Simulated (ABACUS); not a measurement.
Band-structure run of LiF

- system: LiF (Fm-3m, 2 atoms in the cell)
- method: Kohn-Sham DFT of a periodic cell, revPBE, PseudoDojo NC SR 0.5 PBE standard, no spin polarisation (ABACUS 3.10.1)

The structure derives from an entry of the Crystallography Open Database. It belongs to a series of runs on one base structure; here: bands on the converged density.

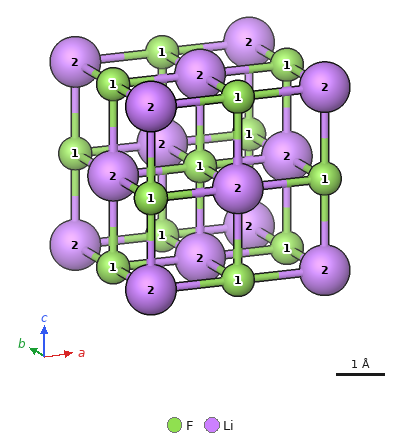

*The structure (ball-and-stick view of the cell 4 times as large as that of the calculation, set on its symmetry axes, seen slightly off an axis; atoms are numbered from 1 in the order of the input).*

Near neighbours in the crystal (not all of them lie inside the picture): F has 6 Li at 2.01 Å; Li has 6 F at 2.01 Å.

### Input file
```
INPUT_PARAMETERS
suffix              LiF
calculation         nscf
basis_type          pw
pseudo_dir          ./
symmetry            -1
dft_functional      revpbe
ecutwfc             84.0
pseudo_rcut         10
nspin               1
nbands              15
ks_solver           dav
smearing_method     fd
smearing_sigma      0.00367493
scf_thr             1e-08
scf_nmax            100
mixing_type         broyden
mixing_beta         0.7
init_chg            file
pw_diag_thr         1e-07
out_band            1
kpar                4
```

### File STRU
```
ATOMIC_SPECIES
F 18.9984 F.upf
Li 6.9400 Li.upf

LATTICE_CONSTANT
1.8897261246

LATTICE_VECTORS
0.0000000000 2.0140000000 2.0140000000
2.0140000000 0.0000000000 2.0140000000
2.0140000000 2.0140000000 0.0000000000

ATOMIC_POSITIONS
Cartesian

F
0.0
1
2.0140000000 2.0140000000 2.0140000000 1 1 1

Li
0.0
1
0.0000000000 0.0000000000 0.0000000000 1 1 1
```

### File KPT
```
K_POINTS
12
Line
0.00000000 0.00000000 0.00000000 10 // G
0.50000000 0.00000000 0.50000000 10 // X
0.50000000 0.25000000 0.75000000 10 // W
0.37500000 0.37500000 0.75000000 10 // K
0.00000000 0.00000000 0.00000000 10 // G
0.50000000 0.50000000 0.50000000 10 // L
0.62500000 0.25000000 0.62500000 10 // U
0.50000000 0.25000000 0.75000000 10 // W
0.50000000 0.50000000 0.50000000 10 // L
0.37500000 0.37500000 0.75000000 1 // K
0.62500000 0.25000000 0.62500000 10 // U
0.50000000 0.00000000 0.50000000 1 // X
```

Launched with:
```bash
OMP_NUM_THREADS=1 mpirun -np 4 abacus > log
```

### Log
```
ABACUS v3.10.1

               Atomic-orbital Based Ab-initio Computation at UStc

 ------------------------------------------------------------------------------------

 READING GENERAL INFORMATION
                           global_out_dir = OUT.LiF/
                           global_in_card = INPUT
                               pseudo_dir = ./
                              orbital_dir =
                                    DSIZE = 4
                                    GSIZE = 1

 READING UNITCELL INFORMATION
                                    ntype = 2
                  lattice constant (Bohr) = 1.88973
              lattice constant (Angstrom) = 1

 READING ATOM TYPE 1
                               atom label = F
                      L=0, number of zeta = 1
                      L=1, number of zeta = 1
                      L=2, number of zeta = 1
             number of atom for this type = 1

 READING ATOM TYPE 2
                               atom label = Li
                      L=0, number of zeta = 1
                      L=1, number of zeta = 1
                      L=2, number of zeta = 1
             number of atom for this type = 1

                        TOTAL ATOM NUMBER = 2
CARTESIAN COORDINATES ( UNIT =       1.889726124600 Bohr ).
    atom                   x                   y                   z     mag                  vx                  vy                  vz
tauc_F1            2.0140000000        2.0140000000        2.0140000000  0.0000        0.0000000000        0.0000000000        0.0000000000
tauc_Li1            0.0000000000        0.0000000000        0.0000000000  0.0000        0.0000000000        0.0000000000        0.0000000000

                          Volume (Bohr^3) = 110.257
                             Volume (A^3) = 16.3383

 Lattice vectors: (Cartesian coordinate: in unit of a_0)
                   +0              +2.014              +2.014
               +2.014                  +0              +2.014
               +2.014              +2.014                  +0
 Reciprocal vectors: (Cartesian coordinate: in unit of 2 pi/a_0)
            -0.248262           +0.248262           +0.248262
            +0.248262           -0.248262           +0.248262
            +0.248262           +0.248262           -0.248262
 The esolver type has been set to : ksdft_pw

                PAO radial cut off (Bohr) = 10

 Read in pseudopotential file is F.upf
                     pseudopotential type = NC
          exchange-correlation functional = PBE
                 nonlocal core correction = 1
                        valence electrons = 7
                                     lmax = 2
                           number of zeta = 2
                     number of projectors = 5
                           L of projector = 0
                           L of projector = 0
                           L of projector = 1
                           L of projector = 1
                           L of projector = 2
 XC functional updated to : revpbe
          exchange-correlation functional = REVPBE
                PAO radial cut off (Bohr) = 10

 Read in pseudopotential file is Li.upf
                     pseudopotential type = NC
          exchange-correlation functional = PBE
                 nonlocal core correction = 0
                        valence electrons = 3
                                     lmax = 1
                           number of zeta = 2
                     number of projectors = 4
                           L of projector = 0
                           L of projector = 0
                           L of projector = 1
                           L of projector = 1
 XC functional updated to : revpbe
          exchange-correlation functional = REVPBE
     initial pseudo atomic orbital number = 6

 SETUP THE ELECTRONS NUMBER
             electron number of element F = 7
       total electron number of element F = 7
            electron number of element Li = 3
      total electron number of element Li = 3
            AUTOSET number of electrons:  = 10
                           occupied bands = 5
                                   NBANDS = 15
                                   NLOCAL = 18

%%%%%%%%%%%%%%%%%%%%%%%%%%%%%%%%%%%%%%%%%%%%%%%%%%%%%%%%%%%%%%%%%%%%%%%%%%%%%%%%%%%%%%%%%%%%%%%%%%%%%%%%%%
 Warning: the number of valence electrons in pseudopotential > 1 for Li: [He] 2s1
 Pseudopotentials with additional electrons can yield (more) accurate outcomes, but may be less efficient.
 If you're confident that your chosen pseudopotential is appropriate, you can safely ignore this warning.
%%%%%%%%%%%%%%%%%%%%%%%%%%%%%%%%%%%%%%%%%%%%%%%%%%%%%%%%%%%%%%%%%%%%%%%%%%%%%%%%%%%%%%%%%%%%%%%%%%%%%%%%%%

 SETUP THE PLANE WAVE BASIS
 energy cutoff for charge/potential (unit:Ry) = 336
            fft grid for charge/potential = [ 32, 32, 32 ]
                        fft grid division = [ 1, 1, 1 ]
        big fft grid for charge/potential = [ 32, 32, 32 ]
                                     nbxx = 32768
                                     nrxx = 32768

 SETUP PLANE WAVES FOR CHARGE/POTENTIAL
                    number of plane waves = 11575
                         number of sticks = 673

 PARALLEL PW FOR CHARGE/POTENTIAL
     PROC   COLUMNS(POT)             PW
        1            673          11575
 --------------- sum -------------------
        1            673          11575
                            number of |g| = 167
                                  max |g| = 30.324
                                  min |g| = 0

----------- Double Check Mixing Parameters Begin ------------
mixing_type: broyden
mixing_beta: 0.7
mixing_gg0: 1
mixing_gg0_min: 0.1
mixing_ndim: 8
----------- Double Check Mixing Parameters End ------------

 SETUP K-POINTS
                                    nspin = 1
                                   nkstot = 102
K-POINTS DIRECT COORDINATES
 KPOINTS    DIRECT_X    DIRECT_Y    DIRECT_Z  WEIGHT
       1  0.00000000  0.00000000  0.00000000  1.0000
       2  0.05000000  0.00000000  0.05000000  1.0000
       3  0.10000000  0.00000000  0.10000000  1.0000
       4  0.15000000  0.00000000  0.15000000  1.0000
       5  0.20000000  0.00000000  0.20000000  1.0000
       6  0.25000000  0.00000000  0.25000000  1.0000
       7  0.30000000  0.00000000  0.30000000  1.0000
       8  0.35000000  0.00000000  0.35000000  1.0000
       9  0.40000000  0.00000000  0.40000000  1.0000
      10  0.45000000  0.00000000  0.45000000  1.0000
      11  0.50000000  0.00000000  0.50000000  1.0000
      12  0.50000000  0.02500000  0.52500000  1.0000
      13  0.50000000  0.05000000  0.55000000  1.0000
      14  0.50000000  0.07500000  0.57500000  1.0000
      15  0.50000000  0.10000000  0.60000000  1.0000
      16  0.50000000  0.12500000  0.62500000  1.0000
      17  0.50000000  0.15000000  0.65000000  1.0000
      18  0.50000000  0.17500000  0.67500000  1.0000
      19  0.50000000  0.20000000  0.70000000  1.0000
      20  0.50000000  0.22500000  0.72500000  1.0000
      21  0.50000000  0.25000000  0.75000000  1.0000
      22  0.48750000  0.26250000  0.75000000  1.0000
      23  0.47500000  0.27500000  0.75000000  1.0000
      24  0.46250000  0.28750000  0.75000000  1.0000
      25  0.45000000  0.30000000  0.75000000  1.0000
      26  0.43750000  0.31250000  0.75000000  1.0000
      27  0.42500000  0.32500000  0.75000000  1.0000
      28  0.41250000  0.33750000  0.75000000  1.0000
      29  0.40000000  0.35000000  0.75000000  1.0000
      30  0.38750000  0.36250000  0.75000000  1.0000
[... 72 further k points ...]

           k-point number in this process = 26
       minimum distributed K point number = 25

[... K-POINTS CARTESIAN COORDINATES: 26 rows ...]

[... K-POINTS DIRECT COORDINATES: 26 rows ...]

 SETUP PLANE WAVES FOR WAVE FUNCTIONS
     energy cutoff for wavefunc (unit:Ry) = 84
              fft grid for wave functions = [ 32, 32, 32 ]
                    number of plane waves = 1917
                         number of sticks = 199

 PARALLEL PW FOR WAVE FUNCTIONS
     PROC   COLUMNS(POT)             PW
        1            199           1917
 --------------- sum -------------------
        1            199           1917

 SETUP NONLOCAL PSEUDOPOTENTIALS IN PLANE WAVE BASIS
 F non-local projectors:
 projector 1 L=0
 projector 2 L=0
 projector 3 L=1
 projector 4 L=1
 projector 5 L=2
 Li non-local projectors:
 projector 1 L=0
 projector 2 L=0
 projector 3 L=1
 projector 4 L=1
      TOTAL NUMBER OF NONLOCAL PROJECTORS = 21

 Init Non-Local PseudoPotential table :
 Init Non-Local-Pseudopotential done.

                                     npwx = 1459

 Make real space PAO into reciprocal space.
       max mesh points in Pseudopotential = 1001
     dq(describe PAO in reciprocal space) = 0.01
                                    max q = 1104

 number of pseudo atomic orbitals for F is 2

 number of pseudo atomic orbitals for Li is 2
WARNING: norm of atomic wavefunction # 2 of atomic type Li is 0.997717, renormalized

 -------------------------------------------
 NONSELF-CONSISTENT
 -------------------------------------------
                                 init_chg = file
 try to read charge from file
 Read in the charge density: OUT.LiF//LiF-CHARGE-DENSITY.restart

 PW ALGORITHM --------------- ION=   1  ELEC=   1--------------------------------
 k(1/102) Iter steps (avg)=8 threshold=1e-07
 k(2/102) Iter steps (avg)=9 threshold=1e-07
 k(3/102) Iter steps (avg)=9 threshold=1e-07
 k(4/102) Iter steps (avg)=10 threshold=1e-07
 k(5/102) Iter steps (avg)=11 threshold=1e-07
 k(6/102) Iter steps (avg)=12 threshold=1e-07
 k(7/102) Iter steps (avg)=16 threshold=1e-07
 k(8/102) Iter steps (avg)=20 threshold=1e-07
 k(9/102) Iter steps (avg)=17 threshold=1e-07
 k(10/102) Iter steps (avg)=18 threshold=1e-07
 k(11/102) Iter steps (avg)=18 threshold=1e-07
 k(12/102) Iter steps (avg)=16 threshold=1e-07
 k(13/102) Iter steps (avg)=16 threshold=1e-07
 k(14/102) Iter steps (avg)=17 threshold=1e-07
 k(15/102) Iter steps (avg)=18 threshold=1e-07
 k(16/102) Iter steps (avg)=17 threshold=1e-07
 k(17/102) Iter steps (avg)=18 threshold=1e-07
 k(18/102) Iter steps (avg)=20 threshold=1e-07
 k(19/102) Iter steps (avg)=18 threshold=1e-07
 k(20/102) Iter steps (avg)=18 threshold=1e-07
 k(21/102) Iter steps (avg)=19 threshold=1e-07
 k(22/102) Iter steps (avg)=18 threshold=1e-07
 k(23/102) Iter steps (avg)=18 threshold=1e-07
 k(24/102) Iter steps (avg)=20 threshold=1e-07
 k(25/102) Iter steps (avg)=18 threshold=1e-07
 k(26/102) Iter steps (avg)=17 threshold=1e-07
[... levels at 26 k points of this process ...]

 Density error is 0.00000000000
                          Error Threshold = 1.00000000000e-07
----------------------------------------------------------
     Energy           Rydberg                 eV
----------------------------------------------------------
 E_KohnSham     -64.0839731769       -871.9071856855
 E_KS(sigma->0) -64.0839731769       -871.9071856855
 E_Harris       -64.0839731769       -871.9071856855
 E_band         -8.6529801207        -117.7298343217
 E_one_elec     -25.2107579491       -343.0099590067
 E_Hartree      16.7835583660        228.3520264936
 E_xc           -14.7084969304       -200.1193672683
 E_Ewald        -40.9482766635       -557.1298859041
 E_entropy(-TS) -0.0000000000        -0.0000000000
 E_descf        0.0000000000         0.0000000000
 E_exx          0.0000000000         0.0000000000
 E_Fermi        0.1856374619         2.5257272442
----------------------------------------------------------

 charge density convergence is achieved
 final etot is -871.90718569 eV
 EFERMI = 2.5257272442 eV

 STATE ENERGY(eV) AND OCCUPATIONS    NSPIN == 1
 1/26 kpoint (Cartesian) = 0.0000 0.0000 0.0000 (1459 pws)
       1       -40.0547      0.0196078
       2       -18.8441      0.0196078
       3        1.04491      0.0196078
       4        1.04492      0.0196078
       5        1.04492      0.0196078
       6        10.3893    9.78810e-71
       7        25.3666        0.00000
       8        25.3666        0.00000
       9        25.3666        0.00000
      10        25.6658        0.00000
      11        25.6658        0.00000
      12        25.6658        0.00000
      13        28.6848        0.00000
      14        32.8043        0.00000
      15        32.8043        0.00000

 2/26 kpoint (Cartesian) = 0.0000 0.024826 0.0000 (1443 pws)
       1       -40.0528      0.0196078
       2       -18.8309      0.0196078
       3       0.980463      0.0196078
       4        1.02026      0.0196078
       5        1.02026      0.0196078
       6        10.4925    1.24112e-71
       7        24.3927        0.00000
       8        24.3927        0.00000
       9        24.8780        0.00000
      10        24.9533        0.00000
      11        26.8653        0.00000
      12        26.8653        0.00000
      13        29.6573        0.00000
      14        32.8924        0.00000
      15        33.3037        0.00000

 3/26 kpoint (Cartesian) = 0.0000 0.049652 0.0000 (1427 pws)
       1       -40.0476      0.0196078
       2       -18.7919      0.0196078
       3       0.791343      0.0196078
       4       0.948957      0.0196078
       5       0.948957      0.0196078
       6        10.7965    2.84229e-74
       7        23.5022        0.00000
       8        23.5022        0.00000
       9        23.5442        0.00000
      10        24.0057        0.00000
      11        28.4268        0.00000
      12        28.4268        0.00000
      13        31.5454        0.00000
      14        33.1565        0.00000
      15        34.4326        0.00000

 4/26 kpoint (Cartesian) = 0.0000 0.074479 0.0000 (1427 pws)
       1       -40.0396      0.0196078
       2       -18.7282      0.0196078
       3       0.490647      0.0196078
       4       0.838623      0.0196078
       5       0.838623      0.0196078
       6        11.2843    1.64752e-78
       7        22.2480        0.00000
       8        22.8152        0.00000
       9        22.8152        0.00000
      10        22.9335        0.00000
      11        30.2126        0.00000
      12        30.2126        0.00000
      13        33.5948        0.00000
      14        33.7653        0.00000
      15        35.5483        0.00000

 5/26 kpoint (Cartesian) = 0.0000 0.099305 0.0000 (1427 pws)
       1       -40.0296      0.0196078
       2       -18.6428      0.0196078
       3       0.101186      0.0196078
       4       0.700880      0.0196078
       5       0.700880      0.0196078
       6        11.9291    4.12975e-84
       7        21.0915        0.00000
       8        21.9419        0.00000
       9        22.3144        0.00000
      10        22.3144        0.00000
      11        32.2108        0.00000
      12        32.2108        0.00000
      13        34.2039        0.00000
      14        36.1598        0.00000
      15        36.2148        0.00000

 6/26 kpoint (Cartesian) = 0.0000 0.12413 0.0000 (1427 pws)
       1       -40.0188      0.0196078
       2       -18.5411      0.0196078
       3      -0.344049      0.0196078
       4       0.549886      0.0196078
       5       0.549886      0.0196078
       6        12.6951        0.00000
       7        20.1006        0.00000
       8        21.0990        0.00000
       9        21.9745        0.00000
      10        21.9745        0.00000
      11        34.4055        0.00000
      12        34.4055        0.00000
      13        34.9774        0.00000
      14        36.1561        0.00000
      15        38.8677        0.00000

[... levels at 20 further k points ...]

 --------------------------------------------
 !FINAL_ETOT_IS -871.9071856854997 eV
 --------------------------------------------

 Output bands in file: OUT.LiF/BANDS_1.dat
```

### Standard output
```
ABACUS v3.10.1

               Atomic-orbital Based Ab-initio Computation at UStc

 dft_functional readin is: revpbe
 dft_functional in pseudopot file is: PBE
 Please make sure this is what you need
 dft_functional readin is: revpbe
 dft_functional in pseudopot file is: PBE
 Please make sure this is what you need

%%%%%%%%%%%%%%%%%%%%%%%%%%%%%%%%%%%%%%%%%%%%%%%%%%%%%%%%%%%%%%%%%%%%%%%%%%%%%%%%%%%%%%%%%%%%%%%%%%%%%%%%%
 Warning: the number of valence electrons in pseudopotential > 1 for Li: [He] 2s1
 Pseudopotentials with additional electrons can yield (more) accurate outcomes, but may be less efficient.
 If you're confident that your chosen pseudopotential is appropriate, you can safely ignore this warning.
%%%%%%%%%%%%%%%%%%%%%%%%%%%%%%%%%%%%%%%%%%%%%%%%%%%%%%%%%%%%%%%%%%%%%%%%%%%%%%%%%%%%%%%%%%%%%%%%%%%%%%%%%

 UNIFORM GRID DIM        : 32 * 32 * 32
 UNIFORM GRID DIM(BIG)   : 32 * 32 * 32
 ---------------------------------------------------------
 ---------------------------------------------------------
 SPIN    KPOINTS         PROCESSORS  THREADS
 1       102             4           4
 ---------------------------------------------------------
 Use plane wave basis
 ---------------------------------------------------------
 ELEMENT NATOM       XC
 F       1
 Li      1
 ---------------------------------------------------------
 Initial plane wave basis and FFT box
 ---------------------------------------------------------
 -------------------------------------------
 NONSELF-CONSISTENT :
 -------------------------------------------
 START CHARGE      : file
 ITER       ETOT/eV          EDIFF/eV         DRHO     TIME/s
 DA1     -8.71907186e+02   0.00000000e+00   0.0000e+00   2.16
```

### Key numbers

```json
{"quantity": "outcome", "value": "converged"}
{"quantity": "space group (tolerance 0.01 Å)", "value": "Fm-3m (225)"}
{"quantity": "electrons treated", "value": "10"}
{"quantity": "Fermi energy of the self-consistent step", "value": "2.357 eV"}
{"quantity": "gap on the band path", "value": "9.34 eV"}
{"quantity": "hardware", "value": "4 threads of Intel Xeon @ 2.50GHz (Skylake/Cascade Lake), 16 GiB of memory available, shared host"}
{"quantity": "wall time", "value": "2.6 s (CPU time 10 s)"}
{"quantity": "peak memory", "value": "0.36 GiB"}
```
